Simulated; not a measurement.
**Si3N4 (I-43d): band gap by G0W0 on PBE**

Aim: the quasiparticle gap of Si3N4 (I-43d), starting from PBE.

Program: an electronic-structure code. Level of theory: PBE, then G0W0 on it, plane waves, PAW. Results are calculated unless marked as measured.

**1. Set-up**

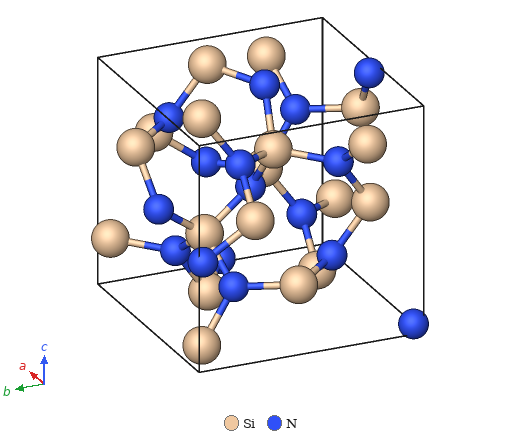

Start, viewed from a free direction; silicon light orange, nitrogen blue. This picture shows the conventional cell, with its axes. Bonds to atoms that aren't drawn are left out. Some periodic images of atoms are drawn too.

As a file:

```
Si N
1.0
    -3.23735    3.23735    3.23735
     3.23735   -3.23735    3.23735
     3.23735    3.23735   -3.23735
Si N
6 8
Direct
  0.25000 0.12500 0.87500
  0.87500 0.25000 0.12500
  0.75000 0.37500 0.62500
  0.62500 0.75000 0.37500
  0.12500 0.87500 0.25000
  0.37500 0.62500 0.75000
  0.56280 0.56280 0.56280
  0.43720 0.50000 0.00000
  0.50000 0.00000 0.93720
  0.00000 0.43720 0.50000
  0.93720 0.50000 0.00000
  0.06280 0.06280 0.06280
  0.00000 0.93720 0.50000
  0.50000 0.00000 0.43720
```

The cell and positions come from the Crystallography Open Database and are kept as given unless a step says otherwise. This is not the form that Si3N4 usually takes at ambient conditions. The default PAW set here is soft_2. Its files were made with PBE.

**2. Bands along the symmetry lines**

Levels along a band path and on the mesh show where this functional puts the band edges.

This step: DFT, PBE, plane waves, PAW.

input.yaml reads:

```yaml
crystal:
  lattice:
    - [-3.23735, 3.23735, 3.23735]
    - [3.23735, -3.23735, 3.23735]
    - [3.23735, 3.23735, -3.23735]
  atoms:
    - { symbol: Si, position: [0.25, 0.125, 0.875] }
    - { symbol: Si, position: [0.875, 0.25, 0.125] }
    - { symbol: Si, position: [0.75, 0.375, 0.625] }
    - { symbol: Si, position: [0.625, 0.75, 0.375] }
    - { symbol: Si, position: [0.125, 0.875, 0.25] }
    - { symbol: Si, position: [0.375, 0.625, 0.75] }
    - { symbol: "N", position: [0.5628, 0.5628, 0.5628] }
    - { symbol: "N", position: [0.4372, 0.5, 0.0] }
    - { symbol: "N", position: [0.5, 0.0, 0.9372] }
    - { symbol: "N", position: [0.0, 0.4372, 0.5] }
    - { symbol: "N", position: [0.9372, 0.5, 0.0] }
    - { symbol: "N", position: [0.0628, 0.0628, 0.0628] }
    - { symbol: "N", position: [0.0, 0.9372, 0.5] }
    - { symbol: "N", position: [0.5, 0.0, 0.4372] }
kpoints:
  mp_grid: { grid: [6, 6, 6] }
  band_path:
    path:
      - [[0.0, 0.0, 0.0], [0.5, -0.5, 0.5], [-6.440960319921e-18, 6.440960319921e-18, 0.5], [0.0, 0.0, 0.0], [0.25, 0.25, 0.25], [0.5, -0.5, 0.5]]
      - [[0.25, 0.25, 0.25], [-6.440960319921e-18, 6.440960319921e-18, 0.5]]
    npoints: 10
hamiltonian:
  xc: pbe
scf:
  occupations: { method: fermi_dirac, width: 0.02 }
  n_extra_bands: 8
output:
  forces: true
  stress: true
  eigenvalues: true
  write_density: true
  write_potential: true
  elf: true
  volumetric_format: npy
```

The run is started by

```
$ dft run input.yaml --threads 3 --pin off --max-ram 64512MiB --backend cuda --events-out ev --progress --plain --runs-dir out --devices 1 --max-vram 24GiB  # rebuilt from the run's record
```

Numbers of over 12 decimals in the logs are rounded to 6 here.

The program printed:

```text
scf.n_extra_bands = 8 over 32 filled bands (N_el = 64.0): the run solves 40 bands
GPUs: using 1 of 1 available (devices: 1).
Engine: dft, x86_64-unknown-linux-gnu
Pseudopotentials: kind: paw
Pseudopotential: Si, paw, valence charge 4, recommended cutoff 420 eV (normal), Si.paw
Pseudopotential: N, paw, valence charge 5, recommended cutoff 420 eV (normal), N.paw
Functional definition: PBE
  parameter kappa = 0.804
  parameter beta = 0.066725
  exchange = pbe_x(kappa = kappa, mu = beta*pi^2/3)
  correlation = pbe_c(beta = beta)
device memory: the entry about to start is reckoned to put 3.1 GiB on a device that reports 67.2 GiB free (of which the cap on the GPU budget leaves the run 24.0 GiB)
GPU FFT provider: cuFFT
GPU libraries: cuBLAS 13.8.1, cuFFT 12.4.0, cuSOLVER 12.3.2
Crystal: 14 atoms, lattice volume = 135.715 Å³
Basis set: ecut = 420 eV, 2659 PW (Γ), exchange–correlation on 80×80×80 points (8 copies of the dense FFT grid, shifted against one another)
Bands: 40, of which v1, the nominal top of the filled ones, is band 32 counted from 1 (31 counted from 0)
Symmetry: 24 space group operations
Space group: I-43d (ITA 220), of the structure as read, at distance tolerance 5.1e-5 Å
k-points: 16 of 216 (time reversal used)
Non-local potential: Si, projectors of the file, l = 0: 2, l = 1: 2, l = 2: 2
Non-local potential: N, projectors of the file, l = 0: 2, l = 1: 2, l = 2: 1
PAW form: soft (Blöchl's): semilocal exchange-correlation on the pseudo side does not see the compensation charge
PAW one-centre angular grid: Si, 110 points (default); XC on 64 Gauss nodes
PAW one-centre angular grid: N, 110 points (default); XC on 64 Gauss nodes
Initial density: superposition of atomic densities (neutral atoms: chi_scale 0, normalization atom), corrected by the library's trained network
Initial wavefunctions: pseudopotential atomic-orbital guess
GPU buffer pool allocated for 64000 grid points (all kernels)
GPU transforms: local potential and band sums: pruned to the plane-wave sphere, on 40×40×40
Functional: x = pbe(κ = 0.804, μ = 0.219515), c = pbe(β = 0.066725)
SCF iter   1: F=—  HF=-6900.411386 eV  |F-HF|=—  |Δ(HF+E_count)|=         —  Δρ=2.40e-3  dr2=3.74e-3  ethr=1.77e-3  ⟨swp⟩=8.0  Hψ=3245  notcnv=0  defer=1
preconditioner: auto → Resta (q_TF=auto, 2.407 Å⁻¹)  ε∞=4.8  [insulator: Δε(μ)=4.054 eV  Ē_g=13.125 eV  σ=0.020 eV  W_gap=1.00  n_scr=42 (ndim 8)  ℏωp=25.5 eV  f_vac=0.000  D(μ)=0.00/eV (n_scr^D=0)  ε∞_Penn≈4.8]
SCF iter   2: F=—  HF=-6900.413287 eV  |F-HF|=—  |Δ(HF+E_count)|=   1.90e-3  Δρ=1.34e-3  dr2=9.48e-4  ethr=5.84e-6  ⟨swp⟩=2.4  Hψ=1268  notcnv=0  defer=33
SCF iter   3: F=—  HF=-6900.413745 eV  |F-HF|=—  |Δ(HF+E_count)|=   4.58e-4  Δρ=2.19e-4  dr2=3.43e-5  ethr=1.48e-6  ⟨swp⟩=2.9  Hψ=1163  notcnv=0  defer=33
SCF iter   4: F=—  HF=-6900.413675 eV  |F-HF|=—  |Δ(HF+E_count)|=   6.95e-5  Δρ=5.56e-5  dr2=1.62e-6  ethr=5.36e-8  ⟨swp⟩=2.0  Hψ=1081  notcnv=0  defer=33
SCF iter   5: F=—  HF=-6900.413676 eV  |F-HF|=—  |Δ(HF+E_count)|=   9.75e-7  Δρ=1.36e-5  dr2=1.59e-7  ethr=2.53e-9  ⟨swp⟩=2.2  Hψ=1106  notcnv=0  defer=33
SCF iter   6: F=-6900.413676 eV  HF=-6900.413676 eV  |F-HF|=5.09e-9  |Δ(HF+E_count)|=   2.64e-8  Δρ=2.48e-6  dr2=5.05e-9  ethr=1.56e-10  ⟨swp⟩=15.2  Hψ=4943  notcnv=0
SCF 1 converged in 6 iterations: F = -6900.413676 eV  dr2 = 5.05e-9
  greatest PAW one-centre occupation: 0.788 electrons in one spin orbital (limit 2), on the N atom at site 13 (counted from 0), in its partial waves of l = 0
device memory: the entry about to start is reckoned to put 4.1 GiB on a device that reports 67.2 GiB free (of which the cap on the GPU budget leaves the run 24.0 GiB)
NSCF: frozen V_eff on 62 k-points, pencils in batches of 32, up to order 176
SCF converged after 6 iterations
Free energy (F): -6900.413676 eV
Harris-Foulkes:  -6900.413676 eV  (|F-HF|=5.09e-9)
Internal energy: -6900.413676 eV  (E = F + TS)
E sigma→0 (E₀):  -6900.413676 eV
Fermi energy:    11.389676 eV
--- Per-component energies (eV) ---
  E_band       = 139.055005
  E_kinetic    = 1349.068181
  E_local      = -1753.228709  (includes V_loc(G=0)·N_el)
  E_nonlocal   = 508.329642
  E_hartree    = 559.909926
  E_xc         = -826.438210
  E_vxc        = -911.597946  (∫ρ·V_xc dr)
  E_paw        = -4099.752769  (= ΣΔE_a)
  E_vpaw       = -173.336751  (= ΣTr[D̂ρ^β])
  E_aug_tail   = 0.000836  (compensation charges beyond the density's cutoff)
  E_ewald      = -2638.302572
  E_smearing   = -0.000000  (= −TS)
  E_closure    = 0.000000  (closes the sum)
  Σ components = -6900.413676   (vs F -6900.413676, Δ=0.00e0)
--- Forces (eV/Å), atoms counted from 1 ---
  atom   1  Si    -0.00000000     0.00000000    -0.00000000
  atom   2  Si     0.00000000     0.00000000     0.00000000
  atom   3  Si    -0.00000000    -0.00000000     0.00000000
  atom   4  Si     0.00000000     0.00000000     0.00000000
  atom   5  Si    -0.00000000    -0.00000000    -0.00000000
  atom   6  Si     0.00000000    -0.00000000    -0.00000000
  atom   7  N     -0.01202762    -0.01202762    -0.01202762
  atom   8  N     -0.01202762     0.01202762     0.01202762
  atom   9  N      0.01202762     0.01202762    -0.01202762
  atom  10  N      0.01202762    -0.01202762     0.01202762
  atom  11  N     -0.01202762     0.01202762     0.01202762
  atom  12  N     -0.01202762    -0.01202762    -0.01202762
  atom  13  N      0.01202762    -0.01202762     0.01202762
  atom  14  N      0.01202762     0.01202762    -0.01202762
  max |Σ_I F_I| component: 8.15e-17 eV/Å
--- Stress (GPa, compression-positive) ---
        1.940570       0.000000       0.000000
       -0.000000       1.940570       0.000000
        0.000000       0.000000       1.940570
  P = ⅓ Tr σ = 1.9406 GPa (19.406 kbar)
--- Band table (eV; the first three rows and the last of 16) ---
  k-point 0: bands = [... 28 lower, 9.1737, 9.1737, 9.1737, 9.2698, 13.9743, 13.9743, 14.0009, 14.0036, ... 4 higher]
  k-point 1: bands = [... 28 lower, 8.8100, 9.0077, 9.2070, 9.2242, 13.4802, 13.6531, 14.2164, 14.4589, ... 4 higher]
  k-point 2: bands = [... 28 lower, 8.0058, 8.5347, 9.2795, 9.2839, 13.8120, 13.8949, 14.7373, 15.1997, ... 4 higher]
  k-point 15: bands = [... 28 lower, 7.4286, 7.4286, 8.1362, 8.1362, 14.7481, 14.7481, 14.7481, 14.7481, ... 4 higher]
```

Run time: 5.7 s. Hardware: 1 × NVIDIA H100 80GB HBM3 (shared by 3 runs) with 3 threads of AMD EPYC 7R13 (Zen 3), shared host; peak memory 1 GiB; 11 s of CPU time.

In the SCF lines HF is the Harris–Foulkes energy and dr2 the Hartree energy of the density residual, in eV; the loop may stop once dr2 is under the threshold and the program's other checks hold. Hψ counts applications of the Hamiltonian.

Numbers from this step:

| Quantity | Value |
| --- | --- |
| pressure | 1.941 GPa |
| filled bands | 32 |
| gap | 4.062 eV |
| valence top at | k = (0.000, 0.333, 0.333) |
| conduction bottom at | k = (0.150, -0.150, 0.150) |
| least direct gap | 4.243 eV |

Over mesh and path the gap is 4.062 eV, from k = (0.000, 0.333, 0.333) to k = (0.150, -0.150, 0.150). The least direct gap found is 4.243 eV, at k = (0.000, 0.000, 0.200). On the 6×6×6 mesh alone the same run gives 4.074 eV, so that mesh misses an edge of PBE: 4.074 − 4.062 = +0.012 eV.

The electronic bands at the labelled points (eV, zero at the top of the highest nominally filled band):

```tsv
point	band 29	band 30	band 31	band 32	band 33	band 34	band 35	band 36
Γ	-0.16	-0.16	-0.16	-0.07	4.64	4.64	4.67	4.67
H	-1.91	-1.91	-1.20	-1.20	5.41	5.41	5.41	5.41
N	-1.27	-1.27	-0.02	-0.02	4.98	4.98	5.93	5.93
Γ	-0.16	-0.16	-0.16	-0.07	4.64	4.64	4.67	4.67
P	-0.55	-0.55	-0.55	-0.55	5.78	5.78	6.59	6.59
H	-1.91	-1.91	-1.20	-1.20	5.41	5.41	5.41	5.41
jump to P	-0.55	-0.55	-0.55	-0.55	5.78	5.78	6.59	6.59
N	-1.27	-1.27	-0.02	-0.02	4.98	4.98	5.93	5.93
```

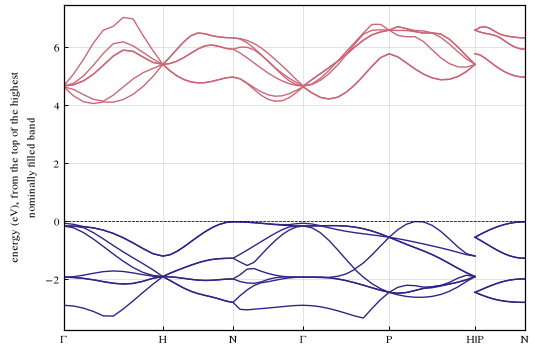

Electronic bands along the path; lines of filled and empty bands in two colours.

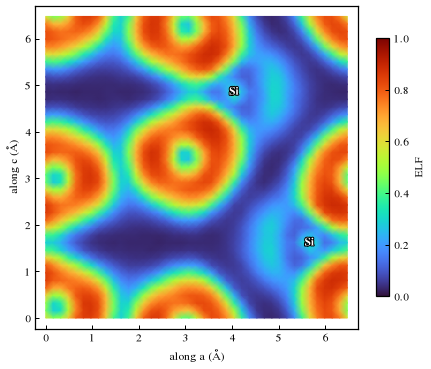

ELF in the ac plane of the conventional cell at fractional y = 0.000, with atoms of Si within 0.2 Å of it. It is the smooth field of the valence electrons, not physical close to the nuclei.

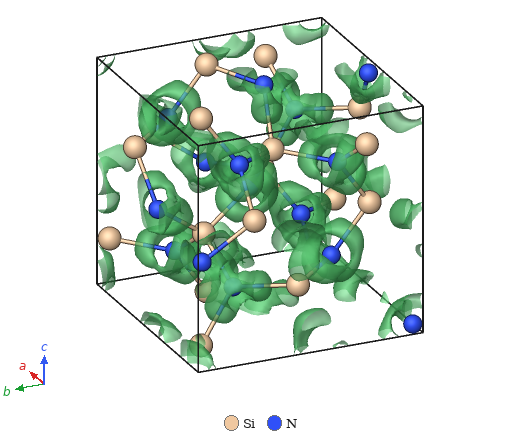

Surface of ELF = 0.81. Bonds to atoms that aren't drawn are left out.

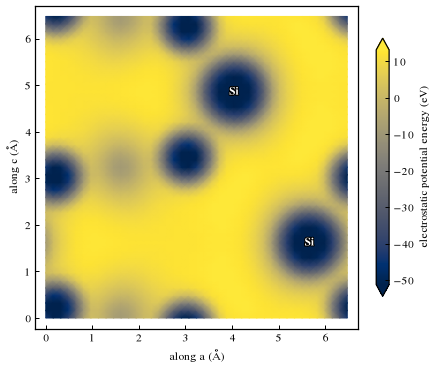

Electrostatic potential energy in the ac plane of the conventional cell at fractional y = 0.000, with atoms of Si within 0.2 Å of it. With pseudopotentials it is smooth inside the atoms' cores, unlike the true potential.

(Part 1 of 2 ends here.)

[Paths, hosts, dates, memory and timing lines, banners, echoed tables and standing remarks are left out of the program output.]

[Logs are printed without paths, hosts, clocks, repeated set-up lines and the standing remarks that a program may print on its own settings, such as how far it seeks lower states.]

[Runs of the session that timed out or met a known fault of the program may be left out.]

[Cells called generated may have been cut or substituted from an entry of the Crystallography Open Database or the Materials Project.]

[Hosts, paths, dates, database ids (printed as entryN), source tags and the programs' standing remarks are cut or masked in the printed files.]

[Where an RPA ε∞ is given, it is that of the G0W0 mesh and is not shown converged in it. Names of k-points follow the symmetry that the program found, which can be lower than the space group named. Band edges on a path are those of the sampled points; other points can move an edge, and change direct to indirect where valleys lie close.]

[Hybrid gaps are those of their k-mesh and are not shown converged in it.]
